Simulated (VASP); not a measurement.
# Counting the atoms in a cell of V₂O₅

V₂O₅, orthorhombic, space group Pmmn (No. 59), with a = 3.616 Å, b = 11.676 Å and c = 4.248 Å. The picture shows the structure after relaxing cell and atoms with rev-vdW-DF2+U in VASP.

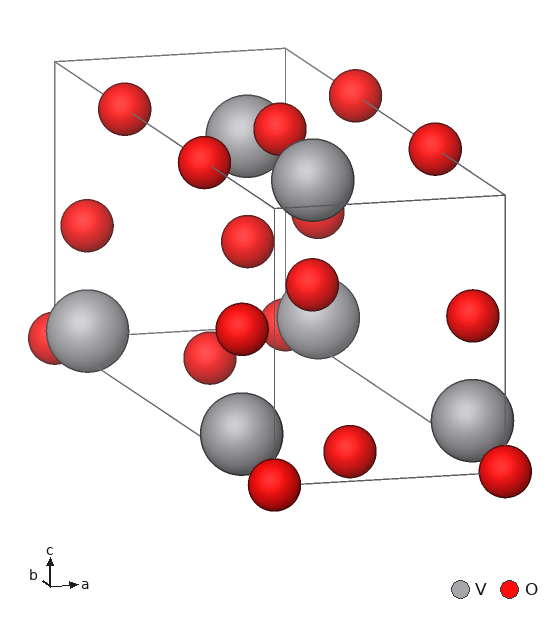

The picture shows more atoms than one cell owns: a corner is shared by eight cells, an edge by four and a face by two. That gives:

```
element       place  drawn  share of each  atoms
      V   on a face      4            1/2      2
      V      inside      2              1      2
      O  on an edge      4            1/4      1
      O   on a face      8            1/2      4
      O      inside      5              1      5
```

So the cell holds 4 V and 10 O, which is two formula units of V₂O₅.

Its volume is 179.32 Å³ and the atoms in it weigh 363.76 u, so the density is 363.76 × 1.6605 / 179.32 = 3.37 g/cm³.

Measured cost: 44 min on 8 MPI ranks of Intel Xeon 6975P-C (Granite Rapids), shared host (VASP, cell relaxation, rev-vdW-DF2+U, spin-polarised, V2O5, 14 atoms, k-mesh 6×2×5, cutoff 520 eV).
